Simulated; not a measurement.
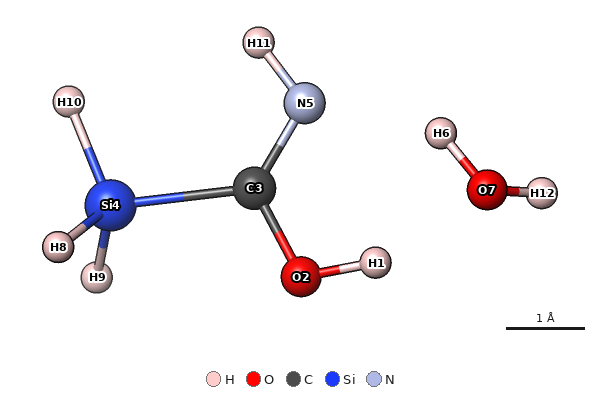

The input geometry (ball-and-stick view, seen at a tilt; atoms are numbered from 1 in the order of the input).

Run report: CH₇NO₂Si, nudged elastic band

System: CH₇NO₂Si.
Method: RKS PBE0-D4/def2-SVP.

Figures and captions count atoms from 1; the log counts them from 0 in places.

## Input
```yaml
crystal:
  periodic: [false, false, false]
  atoms:
    - {symbol: H, position_ang: [-0.310880, -1.178009, -1.204599]}
    - {symbol: O, position_ang: [-0.242790, -1.228438, -0.214288]}
    - {symbol: C, position_ang: [0.065799, -0.024913, 0.257507]}
    - {symbol: Si, position_ang: [0.241419, 0.001439, 2.152711]}
    - {symbol: N, position_ang: [0.217597, 0.971820, -0.525005]}
    - {symbol: H, position_ang: [-0.032722, 0.341625, -2.262817]}
    - {symbol: O, position_ang: [-0.224904, -0.468850, -2.786622]}
    - {symbol: H, position_ang: [1.325927, -0.922086, 2.564667]}
    - {symbol: H, position_ang: [-1.039203, -0.411908, 2.776314]}
    - {symbol: H, position_ang: [0.576115, 1.395367, 2.540714]}
    - {symbol: H, position_ang: [0.454550, 1.818371, -0.021271]}
    - {symbol: H, position_ang: [-1.031009, -0.294418, -3.277312]}
basis:
  gaussian: {orbitals: def2-SVP}
hamiltonian: {xc: pbe0, dispersion: d4}
neb:
  images: 5
  climbing: true
  max_iterations: 40
  initial_path: idpp
  final_atoms:
    - {symbol: H, position_ang: [-0.371535, -1.097484, -2.011905]}
    - {symbol: O, position_ang: [-0.295222, -1.230361, -0.157664]}
    - {symbol: C, position_ang: [0.029092, -0.131290, 0.285963]}
    - {symbol: Si, position_ang: [0.255394, 0.030585, 2.185503]}
    - {symbol: N, position_ang: [0.227609, 0.941824, -0.496169]}
    - {symbol: H, position_ang: [0.106660, 0.841906, -1.502669]}
    - {symbol: O, position_ang: [-0.293083, -0.587638, -2.841650]}
    - {symbol: H, position_ang: [1.316598, -0.917570, 2.596925]}
    - {symbol: H, position_ang: [-1.034243, -0.321351, 2.824210]}
    - {symbol: H, position_ang: [0.643640, 1.418631, 2.561720]}
    - {symbol: H, position_ang: [0.505438, 1.821693, -0.101925]}
    - {symbol: H, position_ang: [-1.090448, -0.768946, -3.342338]}
```

Run on 8 threads of Intel Xeon, 31 GiB of memory available, shared host.

Run as:
```bash
dft run in.yaml --threads 8 --pin off --events-out ev --progress --plain --max-ram 19148MiB
```

## What the program printed
```
Functional definition: PBE0
  name "PBE0"
  cite "Adamo & Barone, J. Chem. Phys. 110, 6158 (1999) doi:10.1063/1.478522"
  cite "Perdew, Burke & Ernzerhof, Phys. Rev. Lett. 77, 3865 (1996) doi:10.1103/PhysRevLett.77.3865"
  parent pbe
  parameter a = 0.25
  parameter kappa = 0.804
  parameter beta = 0.06672455060314922
  exchange = (1 - a)*pbe_x(kappa = kappa, mu = beta*pi^2/3) + a*exact_x
  correlation = pbe_c(beta = beta)
1167 factors; integrals over basis functions are off by at most 4.6e-4 eV
mean field evaluation 1: about -14587.4699 eV, gradient 6.2e1 eV
mean field evaluation 2: about -14582.1911 eV, gradient 8.0e1 eV
mean field evaluation 4: about -14594.3067 eV, gradient 4.4e0 eV
mean field evaluation 8: about -14594.3774 eV, gradient 8.3e-2 eV
mean field -14594.37742189 eV, -536.3334778302 hartree, gradient 4.5e-5 eV, S^2 0.000000; 0 other end points of the search recorded, 0 dependent functions left out
the calculation of the forces begins
reference -14594.37744936 eV, -536.3334788395 hartree; 25, 25 occupied and 84, 84 virtual orbitals, 1167 factors
1169 factors; integrals over basis functions are off by at most 1.3e-3 eV
mean field evaluation 16: about -14587.5510 eV, gradient 6.3e1 eV
mean field -14594.78142537 eV, -536.3483246842 hartree, gradient 4.5e-5 eV, S^2 0.000000; 0 other end points of the search recorded, 0 dependent functions left out
[... from here on the field's lines of each further geometry are left out, up to the last ...]
WARN: NEB end point (image 0): max|allowed force component| = 3.354e-1 eV/Å (the criterion of neb.relax_end_points is 1.000e-2). That is over neb.f_tol: it is no minimum, so the barrier can be far off. Relax it first
WARN: NEB end point (image 6): max|allowed force component| = 3.407e-1 eV/Å (the criterion of neb.relax_end_points is 1.000e-2). That is over neb.f_tol: it is no minimum, so the barrier can be far off. Relax it first
NEB iter   1: max|band force component| = 3.945e0 eV/Å  barrier→ = 1.5719 eV  barrier← = 1.9722 eV  Δτ_max = 0.2000 Å  (185 SCF iters)
NEB iter   2: max|band force component| = 1.879e0 eV/Å  barrier→ = 0.3555 eV  barrier← = 0.7558 eV  Δτ_max = 0.1811 Å  (151 SCF iters)
NEB iter   3: max|band force component| = 2.975e0 eV/Å  barrier→ = 0.2558 eV  barrier← = 0.6560 eV  Δτ_max = 0.0713 Å  (153 SCF iters)
NEB iter   4: max|band force component| = 7.215e-1 eV/Å  barrier→ = 0.2140 eV  barrier← = 0.6142 eV  Δτ_max = 0.0329 Å  (155 SCF iters)
NEB iter   5: max|band force component| = 5.642e-1 eV/Å  barrier→ = 0.2104 eV  barrier← = 0.6107 eV  CI = image 2  Δτ_max = 0.0888 Å  (156 SCF iters)
NEB iter   6: max|band force component| = 9.701e-1 eV/Å  barrier→ = 0.2895 eV  barrier← = 0.6898 eV  CI = image 2  Δτ_max = 0.0266 Å  (154 SCF iters)
NEB iter   7: max|band force component| = 2.422e-1 eV/Å  barrier→ = 0.2884 eV  barrier← = 0.6887 eV  CI = image 2  Δτ_max = 0.0198 Å  (155 SCF iters)
NEB iter   8: max|band force component| = 8.784e-2 eV/Å  barrier→ = 0.2873 eV  barrier← = 0.6875 eV  CI = image 2  Δτ_max = 0.0160 Å  (140 SCF iters)
NEB iter   9: max|band force component| = 5.817e-2 eV/Å  barrier→ = 0.2863 eV  barrier← = 0.6865 eV  CI = image 2  Δτ_max = 0.0417 Å  (133 SCF iters)
NEB iter  10: max|band force component| = 6.141e-2 eV/Å  barrier→ = 0.2851 eV  barrier← = 0.6854 eV  CI = image 2  Δτ_max = 0.0133 Å  (147 SCF iters)
NEB iter  11: max|band force component| = 6.220e-2 eV/Å  barrier→ = 0.2851 eV  barrier← = 0.6853 eV  CI = image 2  Δτ_max = 0.0054 Å  (126 SCF iters)
the calculation of the forces begins
reference -14594.11693182 eV, -536.3239049966 hartree; 25, 25 occupied and 84, 84 virtual orbitals, 1169 factors
these checks for a lower state are left out or cut short: stability, starts, cluster_reference, orbital_swaps, neighbouring_geometries, increment
1169 factors; integrals over basis functions are off by at most 1.4e-3 eV
mean field -14594.35934327 eV, -536.3328134532 hartree, gradient 1.7e-6 eV, S^2 0.000000; 0 other end points of the search recorded, 0 dependent functions left out
the calculation of the forces begins
reference -14594.35937000 eV, -536.3328144354 hartree; 25, 25 occupied and 84, 84 virtual orbitals, 1169 factors
NEB iter  12: max|band force component| = 2.497e-2 eV/Å  barrier→ = 0.2849 eV  barrier← = 0.6852 eV  CI = image 2  CI's point: of a kind that is not told: the force calls were inconclusive, a negative curvature could not be distinguished from the path's own, the only one lies far off the path, or fixed occupations may fill a level only in part  Δτ_max = 0.0000 Å  (912 SCF iters)
```

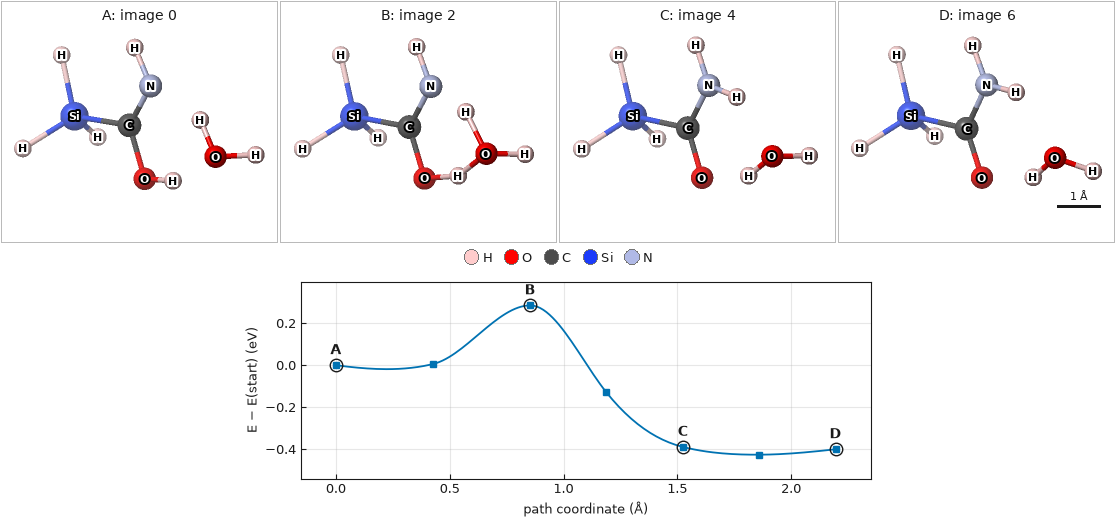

Images of the last band (counted from 0; ball-and-stick, seen at a tilt) above the energy along the path; the line is a cubic interpolation that uses the forces. The highest image is number 2, 0.285 eV above the start and 0.685 eV above the end (the climbing image); the end lies 0.400 eV below the start. The path is 2.20 Å long. The band converged in 12 iterations. The end points carry forces over 0.1 eV/Å, so they aren't fully relaxed minima and the barriers are approximate.

```
Total energy: -14594.27308364 eV, -536.3296434701 hartree
Atom 0 at    -0.275292    -1.087800    -1.497307 Å, force    -0.001515    -0.003567     0.013972 eV/Å
Atom 1 at    -0.244644    -1.244844    -0.284169 Å, force     0.005870    -0.002220    -0.009596 eV/Å
Atom 2 at     0.054396    -0.083230     0.170710 Å, force    -0.012680     0.009314     0.004666 eV/Å
Atom 3 at     0.224200     0.011724     2.076858 Å, force     0.005442    -0.003243    -0.004542 eV/Å
Atom 4 at     0.222013     0.928357    -0.640605 Å, force     0.003678    -0.011061    -0.009483 eV/Å
Atom 5 at     0.041698     0.430762    -1.860649 Å, force     0.002100     0.002285     0.003995 eV/Å
Atom 6 at    -0.198006    -0.492325    -2.542216 Å, force    -0.005370     0.012680     0.002160 eV/Å
Atom 7 at     1.310642    -0.913852     2.504424 Å, force    -0.000746     0.000495     0.002326 eV/Å
Atom 8 at    -1.069794    -0.397101     2.692876 Å, force    -0.000213     0.000404    -0.002348 eV/Å
Atom 9 at     0.559348     1.412105     2.480070 Å, force    -0.000429     0.000350     0.000765 eV/Å
Atom 10 at     0.469614     1.816128    -0.218419 Å, force    -0.000112    -0.001233    -0.000807 eV/Å
Atom 11 at    -1.094277    -0.379924    -2.881574 Å, force     0.003974    -0.004204    -0.001108 eV/Å
Dipole moment:    -0.197533     0.432251     0.110184 e Å
```

## The last band as extended XYZ (Å, eV, eV/Å)
```
12
Properties=species:S:1:pos:R:3:forces:R:3 image=0 energy=-14594.55799
H    -0.3109   -1.1780   -1.2046    0.0072   0.0813  -0.1941
O    -0.2428   -1.2284   -0.2143    0.0180   0.0807   0.2126
C     0.0658   -0.0249    0.2575   -0.0831  -0.3354  -0.1582
Si    0.2414    0.0014    2.1527   -0.0065  -0.0430  -0.0184
N     0.2176    0.9718   -0.5250   -0.0443   0.0323  -0.2754
H    -0.0327    0.3416   -2.2628   -0.0070   0.0971   0.0496
O    -0.2249   -0.4688   -2.7866    0.2039  -0.2340   0.1117
H     1.3259   -0.9221    2.5647    0.1061  -0.0872   0.0498
H    -1.0392   -0.4119    2.7763   -0.1231  -0.0370   0.0685
H     0.5761    1.3954    2.5407    0.0351   0.1405   0.0620
H     0.4546    1.8184   -0.0213    0.0558   0.2104   0.0873
H    -1.0310   -0.2944   -3.2773   -0.1620   0.0943   0.0048
12
Properties=species:S:1:pos:R:3:forces:R:3 image=1 energy=-14594.55226
H    -0.2550   -1.1544   -1.2962    0.0148  -0.0550   0.1511
O    -0.2255   -1.2301   -0.2783    0.0189   0.0109   0.0206
C     0.0708   -0.0362    0.1976    0.0044   0.0320   0.0257
Si    0.2203   -0.0051    2.1016    0.0039  -0.0058   0.0163
N     0.2330    0.9698   -0.5838    0.0100   0.0308   0.0343
H     0.0234    0.3476   -2.1239   -0.0149  -0.0660  -0.2005
O    -0.2013   -0.4543   -2.6897   -0.0278   0.0168  -0.1183
H     1.3031   -0.9370    2.5243    0.0005  -0.0052   0.0182
H    -1.0785   -0.4176    2.7050   -0.0006  -0.0067   0.0117
H     0.5538    1.3934    2.5060    0.0007  -0.0030   0.0136
H     0.4695    1.8308   -0.0992   -0.0019   0.0123   0.0838
H    -1.1137   -0.3069   -2.9633   -0.0081   0.0388  -0.0567
12
Properties=species:S:1:pos:R:3:forces:R:3 image=2 energy=-14594.27306
H    -0.2753   -1.0878   -1.4973   -0.0015  -0.0036   0.0140
O    -0.2446   -1.2448   -0.2842    0.0059  -0.0022  -0.0096
C     0.0544   -0.0832    0.1707   -0.0127   0.0093   0.0047
Si    0.2242    0.0117    2.0769    0.0054  -0.0032  -0.0045
N     0.2220    0.9284   -0.6406    0.0037  -0.0111  -0.0095
H     0.0417    0.4308   -1.8606    0.0021   0.0023   0.0040
O    -0.1980   -0.4923   -2.5422   -0.0054   0.0127   0.0022
H     1.3106   -0.9139    2.5044   -0.0007   0.0005   0.0023
H    -1.0698   -0.3971    2.6929   -0.0002   0.0004  -0.0023
H     0.5593    1.4121    2.4801   -0.0004   0.0003   0.0008
H     0.4696    1.8161   -0.2184   -0.0001  -0.0012  -0.0008
H    -1.0943   -0.3799   -2.8816    0.0040  -0.0042  -0.0011
12
Properties=species:S:1:pos:R:3:forces:R:3 image=3 energy=-14594.68783
H    -0.2918   -1.0939   -1.6739   -0.0742   0.0424  -0.8419
O    -0.2451   -1.2591   -0.1951   -0.0073  -0.0543   0.3416
C     0.0487   -0.1103    0.1920   -0.0537  -0.1204   0.0932
Si    0.2316    0.0448    2.0896    0.0227   0.0506   0.0568
N     0.2137    0.9007   -0.6585   -0.0132  -0.1048  -0.0427
H     0.0966    0.5617   -1.6979    0.2760   0.6757   0.7573
O    -0.2180   -0.6040   -2.5816   -0.0679  -0.3821  -0.2000
H     1.3203   -0.8801    2.5107    0.0046   0.0223   0.0064
H    -1.0621   -0.3687    2.7009    0.0016   0.0224   0.0049
H     0.5638    1.4481    2.4797    0.0148   0.0444   0.0698
H     0.4636    1.8103   -0.2902    0.0004  -0.0240  -0.2372
H    -1.1215   -0.4496   -2.8757   -0.1038  -0.1721  -0.0081
12
Properties=species:S:1:pos:R:3:forces:R:3 image=4 energy=-14594.94695
H    -0.2851   -1.1606   -1.8538    0.0051  -0.0490  -0.1731
O    -0.2471   -1.2653   -0.1412   -0.0077  -0.0064   0.0430
C     0.0449   -0.1257    0.2342    0.0033  -0.0118   0.0354
Si    0.2381    0.0802    2.1299   -0.0010   0.0151   0.0339
N     0.2248    0.8966   -0.6141    0.0161  -0.0001   0.0440
H     0.1407    0.6618   -1.6215    0.0421   0.1054   0.0716
O    -0.2561   -0.6756   -2.7160   -0.0430  -0.0444  -0.1300
H     1.3331   -0.8363    2.5512    0.0055   0.0186   0.0333
H    -1.0548   -0.3299    2.7433    0.0025   0.0180   0.0369
H     0.5681    1.4896    2.5075    0.0067   0.0170   0.0391
H     0.4798    1.8168   -0.2872    0.0209   0.0064   0.0229
H    -1.1863   -0.5515   -2.9324   -0.0504  -0.0688  -0.0570
12
Properties=species:S:1:pos:R:3:forces:R:3 image=5 energy=-14594.98397
H    -0.2834   -1.1866   -1.9782    0.0004   0.0010  -0.0008
O    -0.2487   -1.2664   -0.1270    0.0010   0.0001  -0.0004
C     0.0453   -0.1378    0.2660    0.0002  -0.0015   0.0006
Si    0.2521    0.0992    2.1676   -0.0004  -0.0002  -0.0010
N     0.2188    0.9034   -0.5655    0.0012   0.0030  -0.0038
H     0.1083    0.7194   -1.5734   -0.0005  -0.0041  -0.0002
O    -0.2792   -0.6722   -2.8134   -0.0007  -0.0006   0.0020
H     1.3290   -0.8225    2.6241   -0.0002   0.0001   0.0000
H    -1.0429   -0.2571    2.8117   -0.0005  -0.0004  -0.0009
H     0.6148    1.5104    2.5141   -0.0006   0.0002  -0.0001
H     0.4830    1.8153   -0.2221    0.0000   0.0005   0.0016
H    -1.1972   -0.7050   -3.1038    0.0001   0.0020   0.0031
12
Properties=species:S:1:pos:R:3:forces:R:3 image=6 energy=-14594.95824
H    -0.3764   -1.1912   -1.9570   -0.0570  -0.0819   0.0448
O    -0.2849   -1.2389   -0.0993   -0.0404  -0.0927   0.0245
C     0.0325   -0.1179    0.2914   -0.0255  -0.0825  -0.1603
Si    0.2716    0.1323    2.1798   -0.0043  -0.0069  -0.0409
N     0.2150    0.9203   -0.5402   -0.0064  -0.0186   0.1713
H     0.0874    0.7736   -1.5402   -0.0782  -0.1643  -0.3407
O    -0.3090   -0.7189   -2.8096    0.2826   0.1884   0.0047
H     1.3447   -0.7866    2.6254    0.1033  -0.0905   0.0528
H    -1.0099   -0.2019    2.8440   -0.1234  -0.0331   0.0752
H     0.6496    1.5394    2.4895    0.0378   0.1356   0.0529
H     0.4876    1.8196   -0.1886    0.0839   0.2900   0.0804
H    -1.1084   -0.9300   -3.2952   -0.1723  -0.0435   0.0353
```

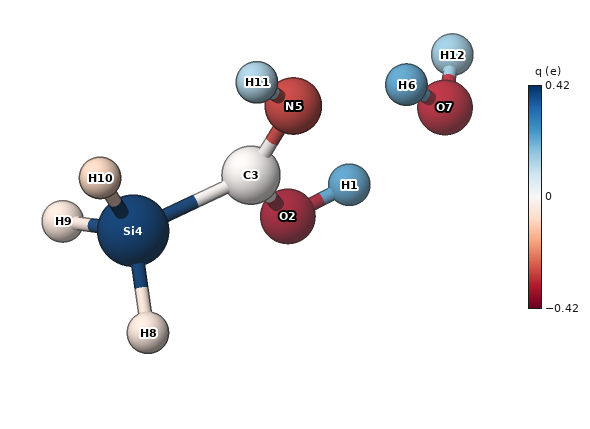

Mulliken charges, as the colour of each atom (ball-and-stick view, seen at a tilt; atoms are numbered from 1 in the order of the input; Mulliken charges depend strongly on the basis). By element: H −0.08 to +0.24, O −0.36 to −0.33, C −0.01, Si +0.40 and N −0.28 e.

## Summary

| quantity | value |
| --- | --- |
| outcome | converged |
| barrier, forward | 0.285 eV |
| barrier, backward | 0.685 eV |
| dipole moment (one image of the band) | 2.34 D |
| wall time | 41 s (CPU time 4.5 min) |
| peak memory | 0.51 GiB |
